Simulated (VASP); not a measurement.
# Mg3Si4H2O12 (Talc) with PBEsol: from relaxation to properties, part 5 of 7

Aim: relax Mg3Si4H2O12 (Talc), then compute properties on the relaxed cell. The start is a cell from a database of measured crystal structures.

VASP 6.6.1; PBEsol; plane waves and PAW (Mg, Si, H, O).

So far, gap on the k-mesh (eV): step 2 (full relaxation (PBEsol)) 5.22; step 3 (second relaxation) 5.23; step 4 (density, ELF and potential (PBEsol)) 5.23.

## Step 6: Density of states (PBEsol)

Here the states are counted by energy and projected on the atoms. The mesh is finer than in the run before.

Input file INCAR:

```
SYSTEM = Mg3Si4H2O12
PREC = Accurate
ENCUT = 520
EDIFF = 1E-06
NELM = 100
ISMEAR = -5
SIGMA = 0.05
LREAL = Auto
ALGO = Fast
GGA = PS
NBANDS = 94
LORBIT = 11
LWAVE = .FALSE.
LCHARG = .FALSE.
KPAR = 8
NEDOS = 2001
```

Input file POSCAR:

```
Mg3Si4H2O12
1.0
    5.3062335910      0.0013240405     -0.0001091413
    2.6470423934      4.5986763247     -0.0015736300
    1.4318331714      0.0756363837      9.5094615427
Mg Si H O
3 4 2 12
Direct
    0.0000000000      0.0000000000      0.0000000000
    0.3327420992      0.3336679293      0.0000812906
    0.6672579008      0.6663320707      0.9999187094
    0.2588204334      0.9949050573      0.2864523463
    0.7411795666      0.0050949427      0.7135476537
    0.5917058925      0.3284551229      0.2865506526
    0.4082941075      0.6715448771      0.7134493474
    0.9434739278      0.6652340162      0.2123475983
    0.0565260722      0.3347659838      0.7876524017
    0.6360072144      0.3314487828      0.1148851598
    0.3639927856      0.6685512172      0.8851148402
    0.9712554959      0.6652151427      0.1100001432
    0.0287445041      0.3347848573      0.8899998568
    0.3041166327      0.9974337901      0.1148362639
    0.6958833673      0.0025662099      0.8851637361
    0.9101067275      0.1379290169      0.3444879478
    0.0898932725      0.8620709831      0.6555120522
    0.3873804087      0.1831632470      0.3453335116
    0.6126195913      0.8168367530      0.6546664884
    0.4327805601      0.6607877724      0.3450296409
    0.5672194399      0.3392122276      0.6549703591
```

Input file KPOINTS:

```
Automatic mesh
0
Gamma
6 6 3
0 0 0
```

PAW data sets: Mg, Si, H and O (PBE family, release 64).

On the command line:

```console
$ mpirun -np 8 vasp_std
```

Log:

```text
[banner, memory and clock lines left out]
running    8 mpi-ranks, on    1 nodes
 distrk:  each k-point on    1 cores,    8 groups
 distr:  one band on    1 cores,    1 groups

 POSCAR found type information on POSCAR MgSiH O
 POSCAR found :  4 types and      21 ions
|                                                                             |
|           W    W    AA    RRRRR   N    N  II  N    N   GGGG   !!!           |
|           W    W   A  A   R    R  NN   N  II  NN   N  G    G  !!!           |
|           W    W  A    A  R    R  N N  N  II  N N  N  G       !!!           |
|           W WW W  AAAAAA  RRRRR   N  N N  II  N  N N  G  GGG   !            |
|           WW  WW  A    A  R   R   N   NN  II  N   NN  G    G                |
|           W    W  A    A  R    R  N    N  II  N    N   GGGG   !!!           |
|                                                                             |
|     For optimal performance we recommend to set                             |
|       NCORE = 2 up to number-of-cores-per-socket                            |
|     NCORE specifies how many cores store one orbital (NPAR=cpu/NCORE).      |
|     This setting can greatly improve the performance of VASP for DFT.       |
|     The default, NCORE=1 might be grossly inefficient on modern             |
|     multi-core architectures or massively parallel machines. Do your        |
|     Unfortunately you need to use the default for GW and RPA                |
|     calculations (for HF NCORE is supported but not extensively tested      |
|     yet).                                                                   |
|                                                                             |

 [... a notice as in an earlier step ...]

 LDA part: xc-table for (Slater+PW92), standard interpolation
 POSCAR, INCAR and KPOINTS ok, starting setup
 FFT: planning ... GRIDC
 FFT: planning ... GRID_SOFT
 FFT: planning ... GRID
 WAVECAR not read
 entering main loop
       N       E                     dE             d eps       ncg     rms          rms(c)
DAV:   1     0.424411763065E+03    0.42441E+03   -0.47093E+04 10856   0.941E+02
DAV:   2    -0.140626644879E+03   -0.56504E+03   -0.54505E+03 12576   0.238E+02
DAV:   3    -0.169898657557E+03   -0.29272E+02   -0.29006E+02 12736   0.510E+01
DAV:   4    -0.170144162697E+03   -0.24551E+00   -0.24538E+00 12416   0.512E+00
DAV:   5    -0.170146454377E+03   -0.22917E-02   -0.22916E-02 12432   0.478E-01    0.310E+01
RMM:   6    -0.152873055921E+03    0.17273E+02   -0.36413E+01 10592   0.159E+01    0.120E+01
RMM:   7    -0.152744442725E+03    0.12861E+00   -0.20237E+00 12560   0.392E+00    0.672E+00
RMM:   8    -0.152625090098E+03    0.11935E+00   -0.40643E-01 12130   0.251E+00    0.102E+00
RMM:   9    -0.152599282810E+03    0.25807E-01   -0.71372E-02 13427   0.753E-01    0.399E-01
RMM:  10    -0.152607443597E+03   -0.81608E-02   -0.22841E-02 12250   0.422E-01    0.384E-01
RMM:  11    -0.152605196322E+03    0.22473E-02   -0.43501E-03 12605   0.213E-01    0.365E-02
RMM:  12    -0.152605392542E+03   -0.19622E-03   -0.93736E-04 13114   0.104E-01    0.462E-02
RMM:  13    -0.152605388594E+03    0.39478E-05   -0.87588E-05 13320   0.310E-02    0.110E-02
RMM:  14    -0.152605392228E+03   -0.36337E-05   -0.17615E-05 13780   0.142E-02    0.456E-03
RMM:  15    -0.152605392589E+03   -0.36095E-06   -0.28694E-06 12083   0.558E-03
   1 F= -.15260539E+03 E0= -.15260539E+03  d E =0.000000E+00
```

It took 3.6 min on 8 MPI ranks of Intel Xeon Platinum 8259CL at 2.50GHz (Skylake/Cascade Lake), shared host; peak memory 6.9 GiB.

OUTCAR, selected parts (step 6):

```text
   k-points           NKPTS =     56   k-points in BZ     NKDIM =     56   number of bands    NBANDS=     94

   NELECT =      96.0000    total number of electrons

 E-fermi :   1.0858

 k-point     1 :       0.0000    0.0000    0.0000
  band No.  band energies     occupation
    ...
     44       0.6042      2.00000
     45       1.0416      2.00000
     46       1.0494      2.00000
     47       1.0534      2.00000
     48       1.0707      2.00000
     49       6.2966      0.00000
     50       7.7468      0.00000
     51       9.2137      0.00000
     52       9.3183      0.00000
     53       9.9267      0.00000
    ...

  Total        0.0364327      0.0518069      0.0468718      0.0156607     -0.0086223      0.0013761
  in kB        0.2515862      0.3577526      0.3236733      0.1081452     -0.0595412      0.0095025
  external PRESSURE =       0.3110040 kB  Pullay stress =       0.0000000 kB

 POSITION                                       TOTAL-FORCE (eV/Angst)
 -----------------------------------------------------------------------------------
      0.00000      0.00000      0.00000         0.000000      0.000000     -0.000000
      2.64896      1.53488      0.00021        -0.000531      0.000407     -0.000798
      6.73615      3.14076      9.50757         0.000531     -0.000407      0.000798
      4.41707      4.59726      2.72241        -0.003684      0.002238     -0.005241
      4.96804      0.07838      6.78537         0.003684     -0.002238      0.005241
      4.41946      1.53292      2.72436         0.001199     -0.001571     -0.006618
      4.96565      3.14272      6.78342        -0.001199      0.001571      0.006618
      7.07124      3.07651      2.01816         0.004431      0.000142     -0.003721
      2.31387      1.59913      7.48962        -0.004431     -0.000142      0.003721
      4.41666      1.53376      1.09191        -0.001471     -0.000172     -0.000740
      4.96845      3.14188      8.41587         0.001471      0.000172      0.000740
      7.07206      3.06872      1.04489         0.000186      0.001573      0.004909
      2.31305      1.60692      8.46289        -0.000186     -0.001573     -0.004909
      4.41839      4.59596      1.09043        -0.000134      0.001101     -0.003886
      4.96672      0.07967      8.41735         0.000134     -0.001101      0.003886
      5.68759      0.66155      3.27558        -0.002181      0.000093     -0.003670
      3.69752      4.01409      6.23220         0.002181     -0.000093      0.003670
      3.03483      0.86894      3.28361        -0.001384     -0.000382     -0.000862
      6.35028      3.80670      6.22417         0.001384      0.000382      0.000862
      4.53959      3.06542      3.27996        -0.000084     -0.001113     -0.001074
      4.84552      1.61022      6.22782         0.000084      0.001113      0.001074
 -----------------------------------------------------------------------------------
    total drift:                                0.000000      0.000000     -0.000000

  FREE ENERGIE OF THE ION-ELECTRON SYSTEM (eV)
  ---------------------------------------------------
  free  energy   TOTEN  =      -152.6053925886 eV

  energy  without entropy=     -152.6053925886  energy(sigma->0) =     -152.60539259

[... 7 parts as in an earlier step ...]

[... 9 further parts left out ...]
```

This step gave:

| Quantity | Value |
| --- | --- |
| irreducible k-points | 56 |
| free energy (TOTEN) | -152.6054 eV |
| Fermi energy | 1.086 eV |
| pressure | 0.03110 GPa |
| gap on the k-mesh | 5.226 eV |
| least direct gap on the k-mesh | 5.226 eV |

The density of states has structure finer than the step of the table below, so its rows give means over 2 eV, whole bins alone (the curve runs from -12.0 to 9.27 eV). Peaks (eV: height): total -4.8: 16.5, -3.3: 20.0, -1.0: 24.4, -0.1: 16.4; O p -3.3: 10.0, -1.9: 9.95, -0.5: 17.0, -0.1: 11.9; Si p -5.5: 0.849, -4.8: 2.53, -4.1: 1.26, 9.2: 1.56; O s -4.1: 0.707, 8.3: 0.954, 8.6: 0.951, 9.2: 1.02; H s -5.9: 0.388, -5.5: 1.47, -5.0: 0.755.

States under -12.0 eV and over 9.3 eV are left out. Table of density of states by energy, zero at the valence-band top; means over each step; 7 of 8 lines; values in states/eV/cell:

```csv
energy (eV),total,O p,Si p,O s,H s,Mg p,Si s
-10,0,0,0,0,0,0,0
-8,1.99,0.925,0.136,0.0623,2.5e-4,0.00193,0.507
-6,3.44,1.81,0.378,0.0727,0.149,0.0140,0.223
-4,8.91,4.72,0.801,0.235,0.189,0.0674,0.107
-2,12.1,7.57,0.167,0.0944,0.0370,0.0944,0.0252
0,9.38,6.59,0.0456,0.0306,0.00302,0.0615,0.00489
2,0,0,0,0,0,0,0
4,0,0,0,0,0,0,0
6,0.751,0.104,0.00556,0.110,0.00454,0.00459,0.0293
8,3.30,0.531,0.158,0.348,0.0285,0.0274,0.279
```

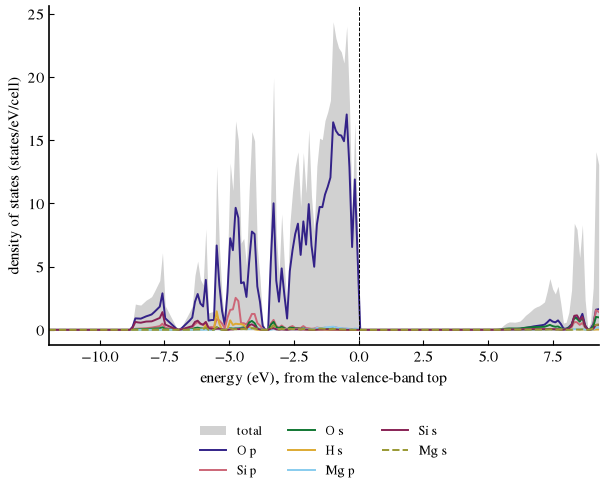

Density of states against energy.

The gap on this mesh is 5.23 eV. In the top eV of the valence band the largest shares in the PAW spheres are O p 70 %. The rest lies in smaller channels or between the spheres.

(Part 5 of 7 ends here.)

[Lines on the potential files, build, host, timing and source positions are cut from VASP's logs without a mark.]

[Logs are printed without paths, hosts, clocks, repeated set-up lines and the standing remarks that a program may print on its own settings, such as how far it seeks lower states.]

[Hosts, paths, dates, database ids (printed as entryN), source tags and the programs' standing remarks are cut or masked in the printed files.]

[A measured line is paired with the nearest computed mode of its activity, which favours agreement.]

[In band tables of VASP the shares of atoms and orbitals are scaled to a sum of 1 inside the atoms' spheres.]
